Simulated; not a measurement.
## MoSeS (2H monolayer (Janus)): band gap by G0W0 on PBE

How far does one-shot GW move the PBE gap of MoSeS (2H monolayer (Janus))?

Method: PBE, then G0W0 on it, plane waves, PAW.

**The experiments to reproduce.**

- Gap 1.755 eV: optical gap, A-exciton transition energy from PL; photoluminescence; 77 K; monolayer (exfoliated MoSe2 monolayer thermally sulfurized at 800 C) on SiO2/Si (“Lifetime of Excitons in Janus Monolayer MoSSe Prepared from Exfoliated MoSe2”, 2021, arxiv:2112.11211).

### 1. The starting structure

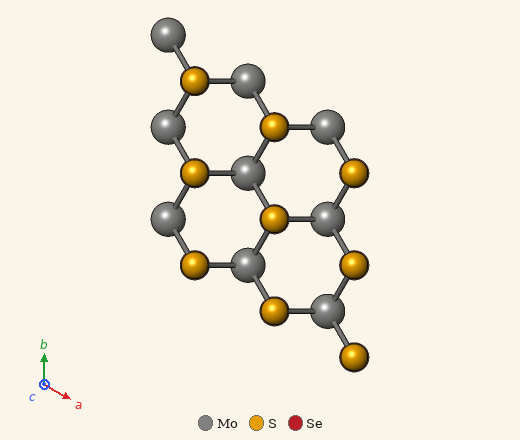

Start, viewed from above; molybdenum grey, sulfur orange, selenium red. 3×3×1 cells are drawn.

The cell holds 3 atoms: 1 Mo, 1 S and 1 Se. Its edges and angles: a = 3.252 Å, b = 3.252 Å, c = 29.700 Å, α = 90.0°, β = 90.0°, γ = 120.0°. Vacuum lies along c.

As a file:

```cif
data_structure
_symmetry_space_group_name_H-M 'P 1'
_symmetry_Int_Tables_number 1
_cell_length_a 3.2516
_cell_length_b 3.2516
_cell_length_c 29.7000
_cell_angle_alpha 90.000
_cell_angle_beta 90.000
_cell_angle_gamma 120.000
_cell_volume 271.94
loop_
_atom_site_label
_atom_site_type_symbol
_atom_site_fract_x
_atom_site_fract_y
_atom_site_fract_z
_atom_site_occupancy
Mo1 Mo 0.33333 0.66667 0.50296 1
S2 S 0.66667 0.33333 0.55439 1
Se3 Se 0.66667 0.33333 0.44561 1
```

The structure was relaxed with PBE. The runs that relaxed it are not among those shown. The Coulomb interaction is cut off across the vacuum.

### 2. Bands along the symmetry lines

The cheap functional maps the bands first; the places of the edges decide which points the dearer methods must see.

This step: DFT, PBE, plane waves, PAW; PAW set soft_1.

input.yaml reads:

```yaml
crystal:
  lattice:
    - [3.2515925541, 0.0, 0.0]
    - [-1.625796277, 2.8159617546, 0.0]
    - [0.0, 0.0, 29.7]
  atoms:
    - { symbol: Mo, position: [0.3333333333, 0.6666666667, 0.5029576217] }
    - { symbol: S, position: [0.6666666667, 0.3333333333, 0.554386657] }
    - { symbol: Se, position: [0.6666666667, 0.3333333333, 0.445613343] }
  periodic: [true, true, false]
kpoints:
  mp_grid: { grid: [6, 6, 1] }
  band_path:
    path:
      - [0, 0, 0]
      - [0.5, 0, 0]
      - [0.3333333333333, 0.3333333333333, 0]
      - [0, 0, 0]
    npoints: 10
hamiltonian:
  xc: pbe
  pseudopotentials: { kind: paw, paw: { folder: soft_1 } }
scf:
  occupations: { method: fermi_dirac, width: 0.02 }
  n_extra_bands: 5
output:
  eigenvalues: true
  write_density: true
  write_potential: true
  elf: true
  volumetric_format: npy
```

Started as:

```
> dft run input.yaml --threads 4 --pin off --max-ram 17510MiB --backend cpu --events-out ev --progress --plain --runs-dir out
```

Numbers of over 12 decimals in the logs are rounded to 6 here.

What it wrote:

```text
scf.n_extra_bands = 5 over 18 filled bands (N_el = 36.0): the run solves 23 bands
Engine: dft, aarch64-unknown-linux-gnu
Pseudopotentials: kind: paw
Pseudopotential: Mo, paw, valence charge 14, recommended cutoff 420 eV (normal), soft_1/Mo.paw
Pseudopotential: S, paw, valence charge 6, recommended cutoff 420 eV (normal), soft_1/S.paw
Pseudopotential: Se, paw, valence charge 16, recommended cutoff 420 eV (normal), soft_1/Se.paw
Functional definition: PBE
  parameter kappa = 0.804
  parameter beta = 0.066725
  exchange = pbe_x(kappa = kappa, mu = beta*pi^2/3)
  correlation = pbe_c(beta = beta)
Crystal: 3 atoms, lattice volume = 271.944 Å³
Basis set: ecut = 420 eV, 5427 PW (Γ)
Bands: 23, of which v1, the nominal top of the filled ones, is band 18 counted from 1 (17 counted from 0)
Symmetry: 6 space group operations
Space group: P3m1 (ITA 156), of the structure as read, at distance tolerance 6.5e-5 Å
k-points: 7 of 36 (time reversal used)
Non-local potential: Mo, projectors of the file, l = 0: 3, l = 1: 2, l = 2: 2, l = 3: 1
Non-local potential: S, projectors of the file, l = 0: 2, l = 1: 2, l = 2: 1
Non-local potential: Se, projectors of the file, l = 0: 2, l = 1: 2, l = 2: 3, l = 3: 1
PAW form: soft (Blöchl's): semilocal exchange-correlation on the pseudo side does not see the compensation charge
PAW one-centre angular grid: Mo, 590 points (default); XC on 64 Gauss nodes
PAW one-centre angular grid: S, 110 points (default); XC on 64 Gauss nodes
PAW one-centre angular grid: Se, 590 points (default); XC on 64 Gauss nodes
Initial density: superposition of atomic densities (neutral atoms: chi_scale 0, normalization atom)
Initial wavefunctions: pseudopotential atomic-orbital guess
Functional: x = pbe(κ = 0.804, μ = 0.219515), c = pbe(β = 0.066725)
SCF iter   1: F=—  HF=-11330.822465 eV  |F-HF|=—  |Δ(HF+E_count)|=         —  Δρ=3.67e-2  dr2=5.83e0  ethr=3.10e-3  ⟨swp⟩=17.1  Hψ=1448  notcnv=0
preconditioner: auto → Resta (q_TF=auto, 1.948 Å⁻¹)  ε∞=2.1  [insulator: Δε(μ)=1.687 eV  Ē_g=9.240 eV  σ=0.020 eV  W_gap=1.00  n_scr=18 (ndim 8)  ℏωp=9.6 eV  f_vac=0.758  D(μ)=0.00/eV (n_scr^D=0)  ε∞_Penn≈2.1  vacuum switching on, ρ_ref=6.2e-3 e/Å³]
SCF iter   2: F=—  HF=-11330.542231 eV  |F-HF|=—  |Δ(HF+E_count)|=   2.80e-1  Δρ=3.06e-2  dr2=8.05e0  ethr=3.10e-3  ⟨swp⟩=4.9  Hψ=520  notcnv=0  defer=7
SCF iter   3: F=—  HF=-11329.603611 eV  |F-HF|=—  |Δ(HF+E_count)|=   9.39e-1  Δρ=1.10e-2  dr2=3.46e-1  ethr=3.10e-3  ⟨swp⟩=4.7  Hψ=418  notcnv=0  defer=6
SCF iter   4: F=—  HF=-11329.537888 eV  |F-HF|=—  |Δ(HF+E_count)|=   6.57e-2  Δρ=2.77e-3  dr2=1.73e-2  ethr=9.61e-4  ⟨swp⟩=3.0  Hψ=312  notcnv=0  defer=7
SCF iter   5: F=—  HF=-11329.539158 eV  |F-HF|=—  |Δ(HF+E_count)|=   1.27e-3  Δρ=8.56e-4  dr2=9.94e-3  ethr=4.80e-5  ⟨swp⟩=3.7  Hψ=373  notcnv=0  defer=7
SCF iter   6: F=—  HF=-11329.538662 eV  |F-HF|=—  |Δ(HF+E_count)|=   4.96e-4  Δρ=4.65e-4  dr2=3.55e-3  ethr=2.76e-5  ⟨swp⟩=3.3  Hψ=253  notcnv=0  defer=7
SCF iter   7: F=—  HF=-11329.538420 eV  |F-HF|=—  |Δ(HF+E_count)|=   2.42e-4  Δρ=2.14e-4  dr2=5.87e-4  ethr=9.86e-6  ⟨swp⟩=2.0  Hψ=210  notcnv=0  defer=7
SCF iter   8: F=—  HF=-11329.538404 eV  |F-HF|=—  |Δ(HF+E_count)|=   1.63e-5  Δρ=5.24e-5  dr2=9.65e-6  ethr=1.63e-6  ⟨swp⟩=2.3  Hψ=228  notcnv=0  defer=7
SCF iter   9: F=—  HF=-11329.538306 eV  |F-HF|=—  |Δ(HF+E_count)|=   9.75e-5  Δρ=1.92e-5  dr2=6.25e-6  ethr=2.68e-8  ⟨swp⟩=3.7  Hψ=335  notcnv=0  defer=7
SCF iter  10: F=—  HF=-11329.538306 eV  |F-HF|=—  |Δ(HF+E_count)|=   7.46e-7  Δρ=5.37e-6  dr2=3.84e-7  ethr=1.74e-8  ⟨swp⟩=2.4  Hψ=213  notcnv=0  defer=7
SCF iter  11: F=-11329.538306 eV  HF=-11329.538306 eV  |F-HF|=1.46e-8  |Δ(HF+E_count)|=   3.71e-8  Δρ=1.54e-6  dr2=1.38e-8  ethr=2.78e-10  ⟨swp⟩=17.0  Hψ=779  notcnv=0
SCF 1 converged in 11 iterations: F = -11329.538306 eV  dr2 = 1.38e-8
  greatest PAW one-centre occupation: 1.000 electrons in one spin orbital (limit 2), on the Se atom at site 2 (counted from 0), in its partial waves of l = 2
NSCF: frozen V_eff on 31 k-points
WARN: The output density's exchange-correlation potential varies sharply where the density is thin. Do not read a vacuum level from v_tot or v_xc, or from such a field of the output density. On a cell that repeats whose density bears no net charge and no dipole along the vacuum's axis use v_es (v_loc + v_h of the components); under efield.dipole_correction with no amplitude use v_es + v_field, which holds any externa [...]
SCF converged after 11 iterations
Free energy (F): -11329.538306 eV
Harris-Foulkes:  -11329.538306 eV  (|F-HF|=1.46e-8)
Internal energy: -11329.538306 eV  (E = F + TS)
E sigma→0 (E₀):  -11329.538306 eV
Fermi energy:    -4.867643 eV
--- Per-component energies (eV) ---
  E_band       = -1097.027861
  E_kinetic    = 638.005649
  E_local      = -79762.777629  (includes V_loc(G=0)·N_el)
  E_nonlocal   = -171.643558
  E_hartree    = 39474.602856
  E_xc         = -350.260180
  E_vxc        = -392.850537  (∫ρ·V_xc dr)
  E_paw        = -5950.145483  (= ΣΔE_a)
  E_vpaw       = -356.953674  (= ΣTr[D̂ρ^β])
  E_aug_tail   = -0.000329  (compensation charges beyond the density's cutoff)
  E_ewald      = 34792.680369
  E_smearing   = -0.000000  (= −TS)
  E_closure    = 0.000000  (closes the sum)
  Σ components = -11329.538306   (vs F -11329.538306, Δ=0.00e0)
--- Band table (eV; the first three rows and the last of 7) ---
  k-point 0: bands = [... 14 lower, -7.5294, -6.8457, -6.8457, -5.6425, -2.8445, -2.8445, -2.5206, -2.5206, ... 1 higher]
  k-point 1: bands = [... 14 lower, -7.8895, -7.2059, -6.7722, -5.8849, -3.5227, -3.0863, -3.0002, -2.2894, ... 1 higher]
  k-point 2: bands = [... 14 lower, -8.3176, -7.3118, -6.7587, -6.5299, -3.5671, -3.5266, -2.3954, -1.6628, ... 1 higher]
  k-point 6: bands = [... 14 lower, -9.0940, -8.5163, -7.7324, -5.6562, -4.0929, -2.8045, -2.3455, -1.0589, ... 1 higher]
```

Elapsed: 4.6 s, on 4 threads of Arm Neoverse V1, shared host; peak memory 0.52 GiB.

The column dr2 measures how far the density is from self-consistency, as an energy; F and HF (Harris–Foulkes) agree once it is small.

Numbers from this step:

- filled bands: 18
- gap: 1.550 eV
- valence top at: Γ
- conduction bottom at: K
- least direct gap: 1.563 eV
- cell height: 29.70 Å
- thickness between outer atoms: 3.231 Å
- ionisation potential (top face): 6.021 eV
- electron affinity (top face): 4.472 eV

The gap is indirect, with the least direct gap 0.014 eV higher.

Electronic bands along the path, in eV, zero at the top of the highest nominally filled band:

```
point  band 15  band 16  band 17  band 18  band 19  band 20  band 21  band 22
    Γ    -1.89    -1.20    -1.20     0.00     2.80     2.80     3.12     3.12
    M    -2.96    -1.86    -0.77    -0.61     2.06     2.48     3.67     4.16
    K    -3.45    -2.87    -2.09    -0.01     1.55     2.84     3.30     4.58
    Γ    -1.89    -1.20    -1.20     0.00     2.80     2.80     3.12     3.12
```

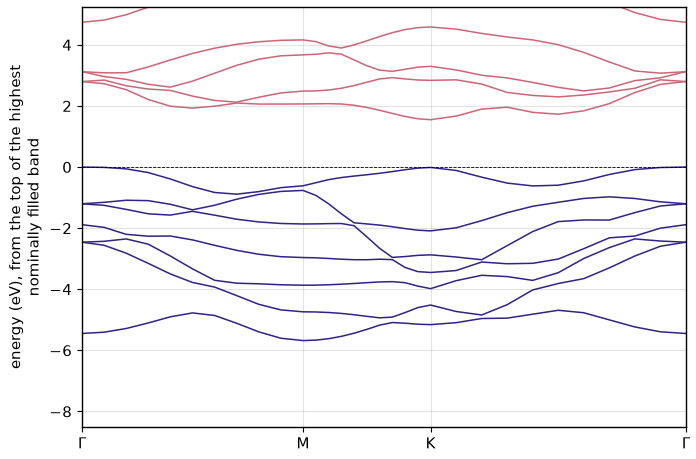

Electronic bands along the path; lines of filled and empty bands in two colours.

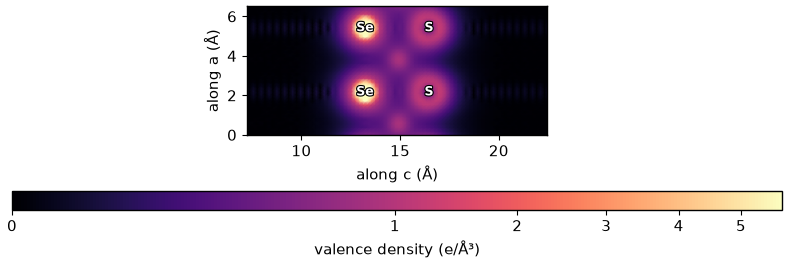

Valence density in the ca plane at fractional y = 0.333, with atoms of S and Se within 0.2 Å of it. It is the smooth field of the valence electrons, not physical close to the nuclei. The colour scale is stretched toward low values. The far vacuum is left out of the map.

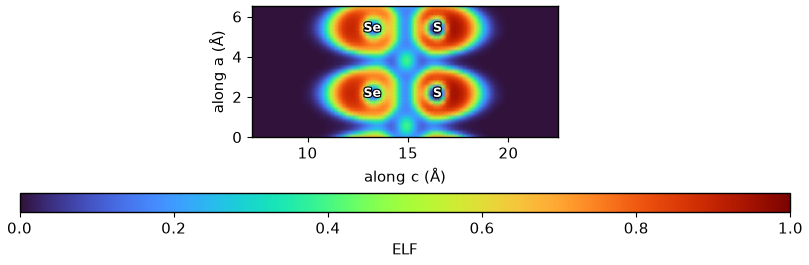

ELF in the ca plane at fractional y = 0.333, with atoms of S and Se within 0.2 Å of it. It is the smooth field of the valence electrons, not physical close to the nuclei. The far vacuum is left out of the map.

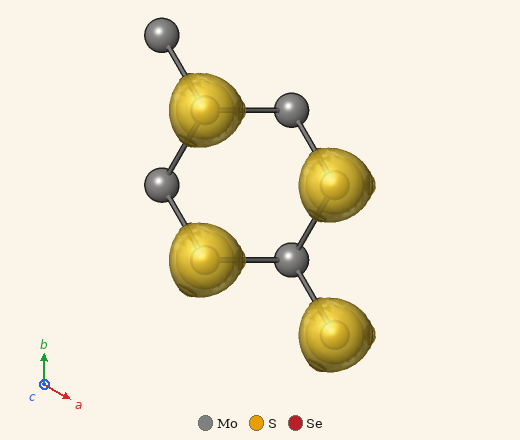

Surface of ELF = 0.85. 2×2×1 cells are drawn.

### 3. One-shot GW

G0W0 replaces the xc potential by the self-energy, built once from these orbitals. Only a window of levels is corrected, while the sums run over the empty bands that the input names. This step takes PAW set soft_1 files.

This step: G0W0 on PBE, plane waves, PAW; PAW set soft_1.

input.yaml, the sections that differ from step 2:

```yaml
kpoints:
  mp_grid: { grid: [6, 6, 1] }
scf:
  occupations: { method: fixed }
  convergence: { dr2_threshold: 1.0e-10 }
gw:
  n_empty_bands: 527
  ecut_chi: 90.0
  qp_bands: [v2, c2]
  qp_kpoints: band_edges
  screening: { model: contour_deformation }
# crystal, hamiltonian: as in step 2
# output: removed
```

What it wrote:

```text
[...]
Crystal: 3 atoms, lattice volume = 271.944 Å³
Basis set: ecut = 420 eV, 5427 PW (Γ)
Bands: 22, of which v1, the nominal top of the filled ones, is band 18 counted from 1 (17 counted from 0)
Symmetry: 6 space group operations
[...]
k-points: 7 of 36 (time reversal used)
[...]
SCF iter   1: F=—  HF=-11330.821038 eV  |F-HF|=—  |Δ(HF+E_count)|=         —  Δρ=3.67e-2  dr2=5.83e0  ethr=3.10e-3  ⟨swp⟩=7.6  Hψ=908  notcnv=0  defer=12
[...]
SCF iter  13: F=-11329.538306 eV  HF=-11329.538306 eV  |F-HF|=3.64e-12  |Δ(HF+E_count)|=  8.37e-11  Δρ=1.04e-7  dr2=6.52e-11  ethr=1.00e-12  ⟨swp⟩=9.6  Hψ=997  notcnv=0
SCF 1 converged in 13 iterations: F = -11329.538306 eV  dr2 = 6.52e-11
[...]
NSCF: frozen V_eff on 7 k-points
G₀W₀ screening: q 1/7
[... further progress lines ...]
SCF converged after 13 iterations
Free energy (F): -11329.538306 eV
[...]
Internal energy: -11329.538306 eV  (E = F + TS)
E sigma→0 (E₀):  -11329.538306 eV
Fermi energy:    -5.642421 eV
[...]
--- Band table (eV; the first three rows and the last of 7) ---
  k-point 0: bands = [... 14 lower, -7.5294, -6.8456, -6.8456, -5.6424, -2.8444, -2.8444, -2.5206, -2.5206]
  k-point 1: bands = [... 14 lower, -7.8894, -7.2059, -6.7721, -5.8849, -3.5226, -3.0862, -3.0002, -2.2894]
  k-point 2: bands = [... 14 lower, -8.3175, -7.3117, -6.7587, -6.5298, -3.5671, -3.5266, -2.3953, -1.6627]
  k-point 6: bands = [... 14 lower, -9.0939, -8.5162, -7.7323, -5.6561, -4.0928, -2.8045, -2.3454, -1.0588]
--- G₀W₀: contour deformation, 7 samples at zero and on the imaginary axis and 2 off it, 36 q-points, 527 empty bands' worth ---
  eigenvalues of the whole cell's RPA ε∞ on this k-mesh (on a slab, of 1 + 4πα/V) = 1.1733, 4.2091, 4.2091; static W/v taken at q = 0 is 0.450264
  gw.qp_kpoints: band_edges: 7 of 7 stored k-points solved, in 1 pass; an edge of the gap read off the rows below is read off those points alone
    ik  band        ε_KS         Σx   Σc(E_QP)       V_xc       Z   E_QP_lin       E_QP  E_QP is
     0    17     -6.8456   -20.0896     1.2146   -18.7533  0.7094    -6.9678    -6.9674  root
     0    18     -5.6424   -18.4720     0.7918   -17.5407  0.7074    -5.7825    -5.7820  root
     0    19     -2.8444   -13.7877    -4.0536   -18.4306  0.7065    -2.2412    -2.2551  root
     0    20     -2.8444   -13.7877    -4.0536   -18.4306  0.7065    -2.2412    -2.2551  root
     1    17     -6.7721   -17.8564     1.8054   -15.6129  0.7182    -7.2170    -7.2102  root
     1    18     -5.8849   -18.9877     1.0036   -17.8497  0.7041    -6.0198    -6.0193  root
     1    19     -3.5226   -13.2806    -3.7887   -17.5883  0.7161    -2.9939    -3.0037  root
     1    20     -3.0862   -13.6794    -4.1719   -18.4681  0.7120    -2.4545    -2.4693  root
     2    17     -6.7587   -19.2229     1.6716   -17.2739  0.7092    -7.0387    -7.0361  root
     2    18     -6.5298   -18.6097     1.2438   -17.2001  0.6992    -6.6965    -6.6955  root
     2    19     -3.5671   -14.1104    -4.0613   -18.7552  0.7041    -2.9702    -2.9835  root
     2    20     -3.5266   -15.3032    -4.0350   -19.9686  0.7005    -2.8809    -2.8962  root
     3    17     -6.4079   -18.4822     1.6740   -16.4445  0.7191    -6.7759    -6.7716  root
     3    18     -6.2571   -17.8439     1.1636   -16.4203  0.7124    -6.5193    -6.5172  root
     3    19     -3.5775   -16.5104    -4.3793   -21.6250  0.6930    -2.8200    -2.8422  root
     3    20     -3.1577   -15.5598    -4.6043   -20.8233  0.6836    -2.4763    -2.4985  root
     4    17     -6.7962   -18.5375     1.8207   -16.3474  0.7115    -7.1705    -7.1656  root
     4    18     -6.2371   -19.3088     1.2898   -17.8574  0.7026    -6.3996    -6.3988  root
     4    19     -3.9138   -13.5137    -3.6842   -17.7302  0.7164    -3.3722    -3.3816  root
     4    20     -3.3464   -14.8053    -4.2296   -19.6611  0.6991    -2.7038    -2.7201  root
     5    17     -7.3423   -18.8220     2.2915   -16.1294  0.6972    -7.7506    -7.7433  root
     5    18     -6.0501   -19.0052     0.8544   -18.0346  0.7072    -6.1666    -6.1663  root
     5    19     -3.6288   -15.3412    -3.9726   -19.9356  0.6995    -2.9920    -3.0069  root
     5    20     -3.1012   -15.5646    -4.6241   -20.8577  0.6875    -2.4097    -2.4323  root
     6    17     -7.7323   -19.6449     2.4840   -16.8246  0.6789    -8.0732    -8.0686  root
     6    18     -5.6561   -19.1024     0.3569   -18.7073  0.7086    -5.6942    -5.6942  root
     6    19     -4.0928   -16.0048    -3.7243   -20.3814  0.7030    -3.4264    -3.4405  root
     6    20     -2.8045   -12.9867    -4.3350   -17.9370  0.7108    -2.1733    -2.1891  root
```

Wall time 6 min (4 threads); peak memory 5.1 GiB; 23 min of CPU time.

This step gave:

```yaml
bands_summed: 545
plane_waves_in_the_screening_matrix: 567
q_points_in_the_mesh: 36
g0w0_gap_on_the_mesh: 2.254 eV
k_of_the_valence_top: 0.3333, 0.3333, 0
k_of_the_conduction_bottom: 0.3333, 0.3333, 0
starting_gap_on_the_mesh: 1.550 eV
z_at_the_valence_top: 0.7086
z_at_the_conduction_bottom: 0.7030
least_direct_g0w0_gap_on_the_computed_points: 2.254 eV
```

The gap on the mesh goes from 1.55 eV to 2.25 eV, a correction of +0.70 eV. Between the two edge states, bare exchange in place of the xc potential would open the gap by 4.77 eV, and correlation takes back 4.08 eV.

Limits: finite bands, cutoff and mesh; coarse mesh for a sheet; no spin-orbit coupling. v1 is the top filled band, c1 the lowest empty one. The levels before and after the correction (eV, zero at the valence-band top of each column):

```
           conduction bottom  valence top
Kohn-Sham               1.55         0.00
     G0W0               2.25         0.00
```

```csv
,level,occupation,energy (eV)
Kohn-Sham,(0.333 0.333 0) v2,2,-2.090
Kohn-Sham,(0.333 0.333 0) v1,2,-0.014
Kohn-Sham,(0.333 0.333 0) c1,0,1.550
Kohn-Sham,(0.333 0.333 0) c2,0,2.838
G0W0,(0.333 0.333 0) v2,2,-2.374
G0W0,(0.333 0.333 0) v1,2,0.000
G0W0,(0.333 0.333 0) c1,0,2.254
G0W0,(0.333 0.333 0) c2,0,3.505
```

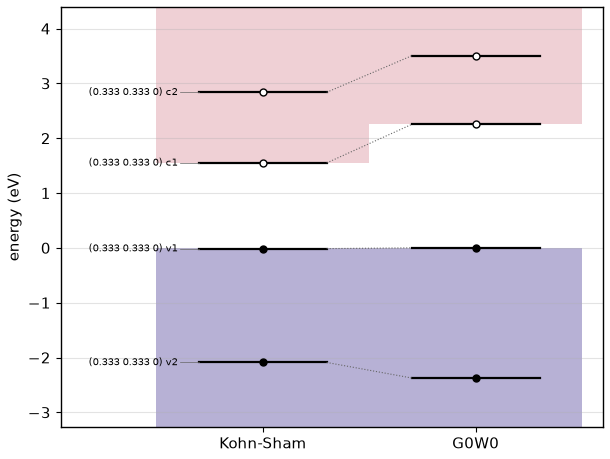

Levels before and after the correction. Shaded: valence and conduction bands. Filled marks are occupied levels, open marks empty ones.

(Part 1 of 2 ends here.)

[Paths, hosts, dates, memory and timing lines, banners, echoed tables and standing remarks are left out of the program output.]

[Logs are printed without paths, hosts, clocks, repeated set-up lines and the standing remarks that a program may print on its own settings, such as how far it seeks lower states.]

[Runs of the session that timed out or met a known fault of the program may be left out.]

[Cells called generated may have been cut or substituted from an entry of the Crystallography Open Database or the Materials Project.]

[Hosts, paths, dates, database ids (printed as entryN), source tags and the programs' standing remarks are cut or masked in the printed files.]
